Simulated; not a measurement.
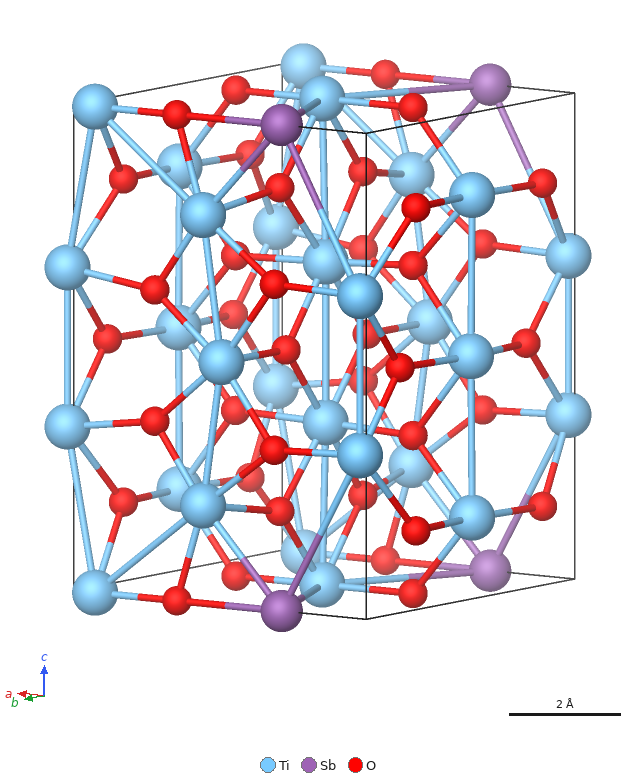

*The structure (ball-and-stick view of the cell of the calculation, seen at an oblique angle). An atom can appear more than once, as a periodic image.*

**Ti12SbO23: field-gradient calculation (part 1 of 3)**

- system: Ti12SbO23 (defect cell, 36 atoms in the cell)
- method: DFT, r2SCAN, plane-wave PAW, default files, scalar-relativistic, spin-polarised

It belongs to a series of runs on one base structure; here: Sb on a O site, charge +0, r2SCAN at the relaxed positions. Figures and captions count atoms from 1; the log counts them from 0 in places.

**Input file**
```yaml
crystal:
  lattice:
    - [4.5922, 4.5922, 0.0]
    - [-4.5922, 4.5922, 0.0]
    - [0.0, 0.0, 8.8722]
  atoms:
    - { symbol: Ti, position: [-0.0732233699, 0.0, 0.0] }
    - { symbol: Ti, position: [0.0211129019, 0.0, 0.3362702132] }
    - { symbol: Ti, position: [0.0211129019, 0.0, 0.6637297868] }
    - { symbol: Ti, position: [0.5063699446, 0.5, 0.0] }
    - { symbol: Ti, position: [0.4947672106, 0.5, 0.3345945653] }
    - { symbol: Ti, position: [0.4947672106, 0.5, 0.6654054347] }
    - { symbol: Ti, position: [0.5576540735, 0.0, 0.2013155063] }
    - { symbol: Ti, position: [0.4949358473, 0.0, 0.5] }
    - { symbol: Ti, position: [0.5576540735, 0.0, 0.7986844937] }
    - { symbol: Ti, position: [-0.0058327554, 0.5, 0.1681380643] }
    - { symbol: Ti, position: [-0.0019018322, 0.5, 0.5] }
    - { symbol: Ti, position: [-0.0058327554, 0.5, 0.8318619357] }
    - { symbol: Sb, position: [0.28881294, 0.0, 0.0], spin: 1.0 }
    - { symbol: O, position: [0.3140047097, 0.0, 0.3292569131] }
    - { symbol: O, position: [0.3140047097, 0.0, 0.6707430869] }
    - { symbol: O, position: [0.8013155852, 0.5, 0.0] }
    - { symbol: O, position: [0.8030876352, 0.5, 0.3408220412] }
    - { symbol: O, position: [0.8030876352, 0.5, 0.6591779588] }
    - { symbol: O, position: [0.5096894721, 0.3006682522, 0.1669548013] }
    - { symbol: O, position: [0.4915864747, 0.3052258224, 0.5] }
    - { symbol: O, position: [0.5096894721, 0.3006682522, 0.8330451987] }
    - { symbol: O, position: [-0.0301601326, 0.8036365628, 0.167546887] }
    - { symbol: O, position: [0.0254060764, 0.8023817304, 0.5] }
    - { symbol: O, position: [-0.0301601326, 0.8036365628, 0.832453113] }
    - { symbol: O, position: [0.6469832599, 0.0, 0.0] }
    - { symbol: O, position: [0.7225190061, 0.0, 0.3648974372] }
    - { symbol: O, position: [0.7225190061, 0.0, 0.6351025628] }
    - { symbol: O, position: [0.1962841512, 0.5, 0.0] }
    - { symbol: O, position: [0.1960865229, 0.5, 0.3249858263] }
    - { symbol: O, position: [0.1960865229, 0.5, 0.6750141737] }
    - { symbol: O, position: [0.5096894721, 0.6993317478, 0.1669548013] }
    - { symbol: O, position: [0.4915864747, 0.6947741776, 0.5] }
    - { symbol: O, position: [0.5096894721, 0.6993317478, 0.8330451987] }
    - { symbol: O, position: [-0.0301601326, 0.1963634372, 0.167546887] }
    - { symbol: O, position: [0.0254060764, 0.1976182696, 0.5] }
    - { symbol: O, position: [-0.0301601326, 0.1963634372, 0.832453113] }
magnetization:
  spin_polarized: true
kpoints:
  mp_grid: { grid: [3, 3, 2] }
scf:
  occupations: { method: fermi_dirac, width: 0.01 }
hamiltonian:
  xc: r2scan
  pseudopotentials: { kind: paw }
output:
  forces: true
  stress: true
  populations: true
  efg:
    quadrupole_moments_barn: { Ti: 0.247, Sb: -0.543, O: -0.02558 }
    contact_densities: true
```

Hardware: 4 threads of Arm Neoverse V2, 24 GiB of memory available, shared host.

Launch command:
```bash
dft run input.yaml --threads 4 --pin off --max-ram 10240MiB --backend cpu --events-out ev --progress --plain --runs-dir out
```

**Log**
```
Sb: output.efg is read without spin–orbit coupling, which moves field gradients at and beside such atoms by some per cent and up to a factor of two; PAW files take it under magnetization.noncollinear and magnetization.spin_orbit
Engine: dft, aarch64-unknown-linux-gnu
Pseudopotentials: kind: paw
Pseudopotential: Ti, paw, valence charge 12, recommended cutoff 500 eV (meta_gga), Ti.paw
Pseudopotential: Sb, paw, valence charge 15, recommended cutoff 500 eV (meta_gga), Sb.paw
Pseudopotential: O, paw, valence charge 6, recommended cutoff 500 eV (meta_gga), O.paw
Functional definition: r2SCAN
  parameter k0 = 0.174
  parameter k1 = 0.065
  parameter a1 = 4.9479
  exchange = r2scan_x(k0 = k0, k1 = k1, a1 = a1)
  correlation = r2scan_c
Crystal: 36 atoms, lattice volume = 374.199 Å³
Basis set: ecut = 500 eV, 9461 PW (Γ), exchange–correlation on 192×192×288 points (64 copies of the dense FFT grid, shifted against one another)
Bands: 185, of which v1, the nominal top of the filled ones, is band 149 counted from 1 (148 counted from 0)
Symmetry: 4 space group operations
Space group: Pmm2 (ITA 25), of the structure as read, at distance tolerance 7.2e-5 Å
Magnetic group: BNS 25.57 (UNI 155), of the structure as read, at distance tolerance 7.2e-5 Å
k-points: 8 of 18 (time reversal used)
Non-local potential: Ti, projectors of the file, l = 0: 3, l = 1: 2, l = 2: 3, l = 3: 1
Non-local potential: Sb, projectors of the file, l = 0: 2, l = 1: 2, l = 2: 2, l = 3: 2
Non-local potential: O, projectors of the file, l = 0: 2, l = 1: 2, l = 2: 1
PAW form: soft (Blöchl's): semilocal exchange-correlation on the pseudo side does not see the compensation charge
PAW frozen core: Ti, regenerated for the run's functional (the file was generated under x = pbe(κ = 0.804, μ = 0.2195149727645171), c = pbe(β = 0.06672455060314922))
PAW frozen core: Sb, regenerated for the run's functional (the file was generated under x = pbe(κ = 0.804, μ = 0.2195149727645171), c = pbe(β = 0.06672455060314922))
PAW frozen core: O, regenerated for the run's functional (the file was generated under x = pbe(κ = 0.804, μ = 0.2195149727645171), c = pbe(β = 0.06672455060314922))
PAW one-centre angular grid: Ti, 590 points (default); XC on 160 Gauss nodes
PAW one-centre angular grid: Sb, 590 points (default); XC on 160 Gauss nodes
PAW one-centre angular grid: O, 302 points (default); XC on 160 Gauss nodes
Initial density: superposition of atomic densities (chi_scale 0.1, normalization cell, long waves kept (reshape's long-wave potential 0.48 eV rms))
Starting moments: Σ|m| = 1 μB on 1 of 36 sites
Initial wavefunctions: pseudopotential atomic-orbital guess
Functional: x = r2scan, c = r2scan; τ floored in thin density (d = 2e-4 eV/Å³)
SCF iter   1: F=—  HF=-49677.571868 eV  |F-HF|=—  |Δ(HF+E_count)|=         —  Δρ=4.28e-2 (↑4.28e-2 ↓3.89e-2)  dr2=3.93e1  dr2_τ=9.56e-1  dr2_m=7.41e-2  M=1.135 μB ∫|m|=1.160 μB  β_m=1.00  ethr=3.10e-3  ⟨swp⟩=6.0  Hψ=10980  notcnv=0  defer=86
Mixer restart at iter 1: flushing history
preconditioner: auto → Kerker (q_TF=auto, 2.625 Å⁻¹)  [metal: Δε(μ)=0.020 eV  Ē_g=10.632 eV  σ=0.010 eV  W_gap=0.47  n_scr=122 (ndim 8)  ℏωp=26.5 eV  f_vac=0.000  D(μ)=15.52/eV (n_scr^D=126)]
spin=Collinear: Kerker preconditioning applied to the charge; magnetization (m = ρ↑ − ρ↓) channel mixes plain (no charge-response kernel on spin).
SCF iter   2: F=—  HF=-49675.996504 eV  |F-HF|=—  |Δ(HF+E_count)|=    1.58e0  Δρ=2.57e-2 (↑2.49e-2 ↓2.57e-2)  dr2=1.50e1  dr2_τ=1.13e-1  dr2_m=8.97e-3  M=1.041 μB ∫|m|=1.111 μB  β_m=1.00  ethr=3.10e-3  ⟨swp⟩=2.6  Hψ=5400  notcnv=0  defer=470  κ⁻¹=1.0e0(r=1)
SCF iter   3: F=—  HF=-49676.514422 eV  |F-HF|=—  |Δ(HF+E_count)|=   5.18e-1  Δρ=1.70e-2 (↑1.70e-2 ↓1.67e-2)  dr2=7.43e0  dr2_τ=4.54e-2  dr2_m=5.61e-3  M=1.213 μB ∫|m|=1.281 μB  β_m=0.57  ethr=3.10e-3  ⟨swp⟩=2.2  Hψ=4086  notcnv=0  defer=470  κ⁻¹=1.3e-1(r=2)
SCF iter   4: F=—  HF=-49676.608419 eV  |F-HF|=—  |Δ(HF+E_count)|=   9.40e-2  Δρ=1.02e-2 (↑1.02e-2 ↓9.88e-3)  dr2=3.43e0  dr2_τ=1.56e-2  dr2_m=3.75e-3  M=1.219 μB ∫|m|=1.322 μB  β_m=1.00  ethr=2.50e-3  ⟨swp⟩=2.0  Hψ=3885  notcnv=0  defer=471  κ⁻¹=2.6e-2(r=3)
SCF iter   5: F=—  HF=-49676.070453 eV  |F-HF|=—  |Δ(HF+E_count)|=   5.38e-1  Δρ=5.03e-3 (↑5.01e-3 ↓5.03e-3)  dr2=7.97e-1  dr2_τ=4.38e-3  dr2_m=1.80e-3  M=1.114 μB ∫|m|=1.236 μB  β_m=1.00  ethr=1.16e-3  ⟨swp⟩=2.0  Hψ=4457  notcnv=0  defer=471  κ⁻¹=4.1e-3(r=4)
SCF iter   6: F=—  HF=-49676.012375 eV  |F-HF|=—  |Δ(HF+E_count)|=   5.81e-2  Δρ=4.11e-3 (↑3.93e-3 ↓4.11e-3)  dr2=3.16e-1  dr2_τ=2.53e-3  dr2_m=7.45e-4  M=1.111 μB ∫|m|=1.214 μB  β_m=1.00  ethr=2.68e-4  ⟨swp⟩=3.2  Hψ=3708  notcnv=0  defer=437  κ⁻¹=2.7e-3(r=5)
SCF iter   7: F=—  HF=-49676.132280 eV  |F-HF|=—  |Δ(HF+E_count)|=         —  Δρ=2.86e-3 (↑2.86e-3 ↓2.43e-3)  dr2=1.10e-1  dr2_τ=9.40e-4  dr2_m=1.61e-3  M=1.103 μB ∫|m|=1.201 μB  β_m=1.00  ethr=1.06e-4  ⟨swp⟩=2.0  Hψ=4267  notcnv=0  defer=437
Mixer restart at iter 7: flushing history
SCF iter   8: F=—  HF=-49676.172493 eV  |F-HF|=—  |Δ(HF+E_count)|=   4.02e-2  Δρ=2.21e-3 (↑2.21e-3 ↓1.95e-3)  dr2=7.69e-2  dr2_τ=5.46e-4  dr2_m=5.02e-4  M=1.108 μB ∫|m|=1.204 μB  β_m=1.00  ethr=3.70e-5  ⟨swp⟩=2.0  Hψ=3104  notcnv=0  defer=437  κ⁻¹=1.0e0(r=1)
SCF iter   9: F=—  HF=-49676.220746 eV  |F-HF|=—  |Δ(HF+E_count)|=   4.83e-2  Δρ=1.11e-3 (↑1.05e-3 ↓1.11e-3)  dr2=3.71e-2  dr2_τ=1.07e-4  dr2_m=6.24e-5  M=1.110 μB ∫|m|=1.222 μB  β_m=1.00  ethr=2.59e-5  ⟨swp⟩=2.1  Hψ=4551  notcnv=0  defer=437  κ⁻¹=1.7e-2(r=2)
SCF iter  10: F=—  HF=-49676.217909 eV  |F-HF|=—  |Δ(HF+E_count)|=   2.84e-3  Δρ=5.67e-4 (↑5.28e-4 ↓5.67e-4)  dr2=1.37e-2  dr2_τ=2.69e-5  dr2_m=5.01e-5  M=1.110 μB ∫|m|=1.231 μB  β_m=1.00  ethr=1.25e-5  ⟨swp⟩=2.5  Hψ=4596  notcnv=0  defer=430  κ⁻¹=8.6e-3(r=3)
SCF iter  11: F=—  HF=-49676.212193 eV  |F-HF|=—  |Δ(HF+E_count)|=   5.72e-3  Δρ=3.69e-4 (↑3.61e-4 ↓3.69e-4)  dr2=3.02e-3  dr2_τ=1.63e-5  dr2_m=4.02e-5  M=1.111 μB ∫|m|=1.243 μB  β_m=1.00  ethr=4.61e-6  ⟨swp⟩=2.2  Hψ=4818  notcnv=0  defer=432  κ⁻¹=6.0e-3(r=4)
SCF iter  12: F=—  HF=-49676.215332 eV  |F-HF|=—  |Δ(HF+E_count)|=   3.14e-3  Δρ=2.79e-4 (↑2.79e-4 ↓2.25e-4)  dr2=1.89e-3  dr2_τ=6.42e-6  dr2_m=1.63e-5  M=1.111 μB ∫|m|=1.244 μB  β_m=1.00  ethr=1.02e-6  ⟨swp⟩=2.6  Hψ=4442  notcnv=0  defer=424  κ⁻¹=2.8e-3(r=5)
SCF iter  13: F=—  HF=-49676.217101 eV  |F-HF|=—  |Δ(HF+E_count)|=   1.77e-3  Δρ=1.98e-4 (↑1.98e-4 ↓1.74e-4)  dr2=1.17e-3  dr2_τ=3.89e-6  dr2_m=8.69e-6  M=1.111 μB ∫|m|=1.240 μB  β_m=1.00  ethr=6.37e-7  ⟨swp⟩=2.0  Hψ=4422  notcnv=0  defer=424  κ⁻¹=9.0e-4(r=6)
SCF iter  14: F=—  HF=-49676.217747 eV  |F-HF|=—  |Δ(HF+E_count)|=   6.46e-4  Δρ=1.37e-4 (↑1.34e-4 ↓1.37e-4)  dr2=3.95e-4  dr2_τ=2.90e-6  dr2_m=2.70e-6  M=1.111 μB ∫|m|=1.233 μB  β_m=1.00  ethr=3.96e-7  ⟨swp⟩=2.0  Hψ=4477  notcnv=0  defer=424  κ⁻¹=2.8e-4(r=7)
SCF iter  15: F=—  HF=-49676.217605 eV  |F-HF|=—  |Δ(HF+E_count)|=   1.42e-4  Δρ=1.10e-4 (↑1.10e-4 ↓1.04e-4)  dr2=1.57e-4  dr2_τ=1.88e-6  dr2_m=4.33e-7  M=1.110 μB ∫|m|=1.232 μB  β_m=1.00  ethr=1.33e-7  ⟨swp⟩=2.0  Hψ=4119  notcnv=0  defer=424  κ⁻¹=1.2e-4(r=8)
SCF iter  16: F=—  HF=-49676.217693 eV  |F-HF|=—  |Δ(HF+E_count)|=   8.75e-5  Δρ=5.75e-5 (↑5.75e-5 ↓4.77e-5)  dr2=3.64e-5  dr2_τ=4.18e-7  dr2_m=6.80e-7  M=1.110 μB ∫|m|=1.234 μB  β_m=1.00  ethr=5.27e-8  ⟨swp⟩=2.0  Hψ=4545  notcnv=0  defer=424  κ⁻¹=8.0e-5(r=8)
SCF iter  17: F=—  HF=-49676.217727 eV  |F-HF|=—  |Δ(HF+E_count)|=   3.38e-5  Δρ=2.15e-5 (↑2.15e-5 ↓1.84e-5)  dr2=6.25e-6  dr2_τ=6.72e-8  dr2_m=1.44e-7  M=1.111 μB ∫|m|=1.235 μB  β_m=1.00  ethr=1.22e-8  ⟨swp⟩=2.0  Hψ=4936  notcnv=0  defer=424  κ⁻¹=8.4e-5(r=8)
SCF iter  18: F=—  HF=-49676.217728 eV  |F-HF|=—  |Δ(HF+E_count)|=   9.89e-7  Δρ=1.49e-5 (↑1.49e-5 ↓1.36e-5)  dr2=2.43e-6  dr2_τ=3.25e-8  dr2_m=3.96e-8  M=1.111 μB ∫|m|=1.235 μB  β_m=1.00  ethr=2.11e-9  ⟨swp⟩=2.0  Hψ=4326  notcnv=0  defer=424  κ⁻¹=4.8e-5(r=8)
SCF iter  19: F=—  HF=-49676.217730 eV  |F-HF|=—  |Δ(HF+E_count)|=   1.94e-6  Δρ=6.47e-6 (↑6.40e-6 ↓6.47e-6)  dr2=7.22e-7  dr2_τ=7.76e-9  dr2_m=3.11e-9  M=1.111 μB ∫|m|=1.235 μB  β_m=1.00  ethr=8.19e-10  ⟨swp⟩=2.0  Hψ=5176  notcnv=0  defer=424  κ⁻¹=2.3e-4(r=8)
SCF iter  20: F=—  HF=-49676.217730 eV  |F-HF|=—  |Δ(HF+E_count)|=   3.03e-7  Δρ=3.67e-6 (↑3.43e-6 ↓3.67e-6)  dr2=3.05e-7  dr2_τ=1.87e-9  dr2_m=3.02e-9  M=1.111 μB ∫|m|=1.235 μB  β_m=1.00  ethr=2.43e-10  ⟨swp⟩=2.0  Hψ=4709  notcnv=0  defer=424  κ⁻¹=7.2e-5(r=8)
SCF iter  21: F=—  HF=-49676.217730 eV  |F-HF|=—  |Δ(HF+E_count)|=   1.44e-8  Δρ=2.20e-6 (↑2.19e-6 ↓2.20e-6)  dr2=7.56e-8  dr2_τ=8.70e-10  dr2_m=7.62e-10  M=1.111 μB ∫|m|=1.235 μB  β_m=1.00  ethr=1.03e-10  ⟨swp⟩=2.0  Hψ=4510  notcnv=0  defer=424  κ⁻¹=1.8e-5(r=8)
SCF iter  22: F=—  HF=-49676.217730 eV  |F-HF|=—  |Δ(HF+E_count)|=   4.26e-9  Δρ=1.69e-6 (↑1.69e-6 ↓1.56e-6)  dr2=4.29e-8  dr2_τ=5.12e-10  dr2_m=5.42e-10  M=1.111 μB ∫|m|=1.235 μB  β_m=1.00  ethr=2.55e-11  ⟨swp⟩=9.5  Hψ=13247  notcnv=0  κ⁻¹=2.0e-5(r=8)
SCF iter  23: F=—  HF=-49676.217730 eV  |F-HF|=—  |Δ(HF+E_count)|=   4.24e-9  Δρ=1.16e-6 (↑1.16e-6 ↓9.55e-7)  dr2=1.46e-8  dr2_τ=2.16e-10  dr2_m=4.33e-10  M=1.111 μB ∫|m|=1.235 μB  β_m=1.00  ethr=1.45e-11  ⟨swp⟩=3.0  Hψ=6382  notcnv=0  κ⁻¹=1.6e-5(r=8)
SCF iter  24: F=-49676.217730 eV  HF=-49676.217730 eV  |F-HF|=1.27e-9  |Δ(HF+E_count)|=   5.32e-9  Δρ=5.28e-7 (↑5.28e-7 ↓4.10e-7)  dr2=3.86e-9  dr2_τ=4.48e-11  dr2_m=9.78e-11  M=1.111 μB ∫|m|=1.235 μB  ethr=4.90e-12  ⟨swp⟩=3.0  Hψ=6556  notcnv=0
SCF 1 converged in 24 iterations: F = -49676.217730 eV  dr2 = 3.86e-9
  greatest PAW one-centre occupation: 1.002 electrons in one spin orbital (limit 2), on the Ti atom at site 8 (counted from 0), in its partial waves of l = 1
```

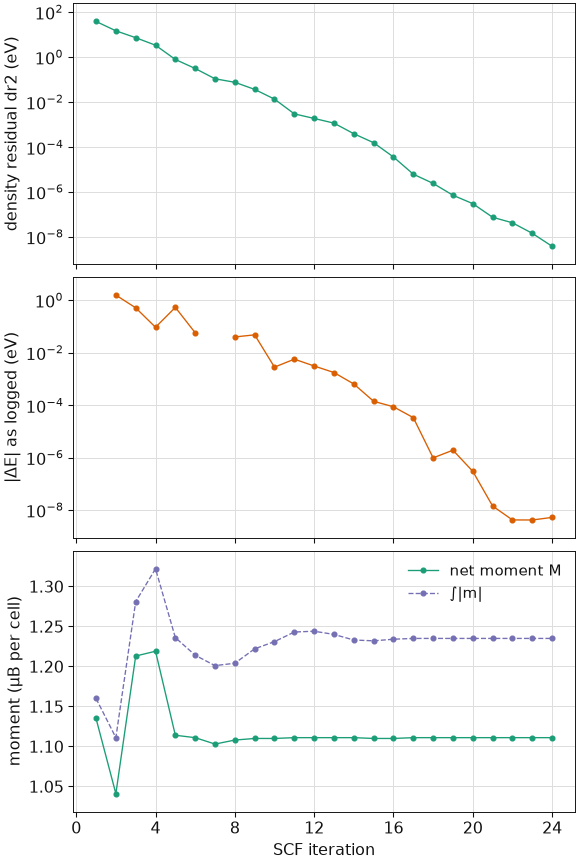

*Convergence of the self-consistent field: density residual dr2, size of the energy change and magnetic moment against the SCF iteration.*

The residual falls at every step. The net moment starts and ends at 1.1 μB per cell.

```
this state was not tested for a lower state beside it, because the mixer in use, unlike msr1, does not test its closes by its own steps (another_mixer; see scf.mixing.algorithm and scf.lower_state_search)
SCF converged after 24 iterations
Magnetization: 1.1105 μB (149.0553 up, 147.9447 down)
Absolute magnetization: 1.2446 μB (∫|ρ↑−ρ↓|, with the PAW one-centre terms)
Spin contamination: 0.0078 ħ² per cell (⟨S²⟩ above its minimum at these occupations)
```

Cost: the run behind this (36 atoms in its input) took 3.2 min (wall time) on 4 threads of Arm Neoverse V2. The machine was shared, and the program was a development build.
